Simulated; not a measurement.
# Charge states of V_H(1) in BaH₂

An H vacancy (V_H(1)) in BaH₂ (Pnma), in a supercell of 96 atoms. The total energies were computed with HSE06. The number in brackets tells inequivalent sites apart, in the order of the run's input. Zero on the horizontal axis is the valence edge.

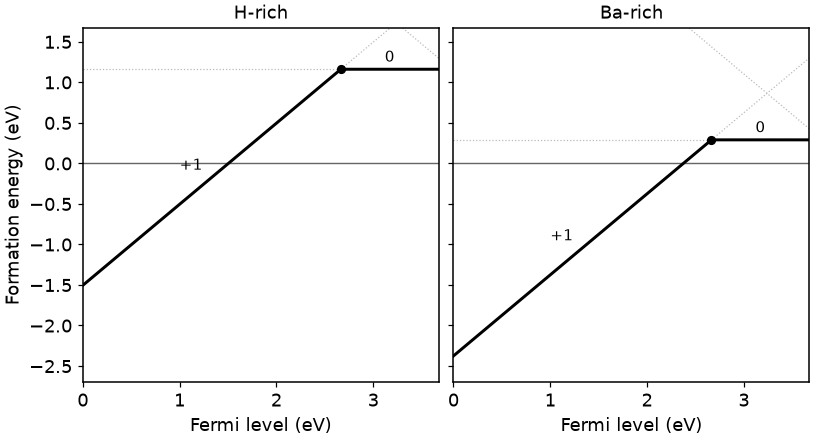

From the valence edge to the conduction edge the lowest charge state goes +1 → 0. The transition level is ε(+1/0) = 2.67 eV, counted from the valence edge. ε(0/−1) lies less than 0.2 eV outside the gap, too little to rule it out inside. Going from H-rich to Ba-rich conditions lowers all formation energies by 0.87 eV and leaves the transition levels where they are. Dotted lines continue the other charge states. Under H-rich and Ba-rich conditions the energy falls below zero for some positions of the Fermi level, where the crystal would take up the defect by itself. Each limit is set by that element alone; where another compound of these elements is stable, the true range is narrower. Charge states from +1 to −1 were run. The corrections for finite cell size reach 0.17 eV. The gap is 3.68 eV in HSE06.

Wall times in the study that this comes from, which may hold more runs than are used here, all on 8 threads of Arm Neoverse V2, shared host:

| run | level | formula | atoms | charge | k-mesh | cutoff | wall time |
| --- | --- | --- | --- | --- | --- | --- | --- |
| relaxation of atoms, from a saved state | HSE06 | Ba32H63 | 95 | -1 | 1×1×1 | 420 eV | 11 min |
| relaxation of atoms, from a saved state | HSE06, spin-polarised | Ba32H63 | 95 | 0 | 1×1×1 | 420 eV | 12 min |
| relaxation of atoms, from a saved state | HSE06 | Ba32H63 | 95 | +1 | 1×1×1 | 420 eV | 5.5 min |
| relaxation of atoms | HSE06 | BaH2 | 24 | 0 | 2×1×2 | 420 eV | 49 s |
| SCF, from a saved state | HSE06 | Ba32H63 | 95 | -1 | 1×1×1 | 420 eV | 1.7 min |
| SCF and fields at the nuclei, from a saved state | HSE06, spin-polarised | Ba32H63 | 95 | 0 | 1×1×1 | 420 eV | 3.4 min |
| SCF, from a saved state | HSE06 | Ba32H63 | 95 | +1 | 1×1×1 | 420 eV | 100 s |
| SCF and bands | HSE06 | BaH2 | 24 | 0 | 2×1×2 | 420 eV | 44 min |
| place-levels (post-processing) | HSE06 | Ba32H63 | 95 | 0 | – | – | 0.22 s |

Each time is that of one step. Some steps read the files of earlier runs, which need not all be listed here.
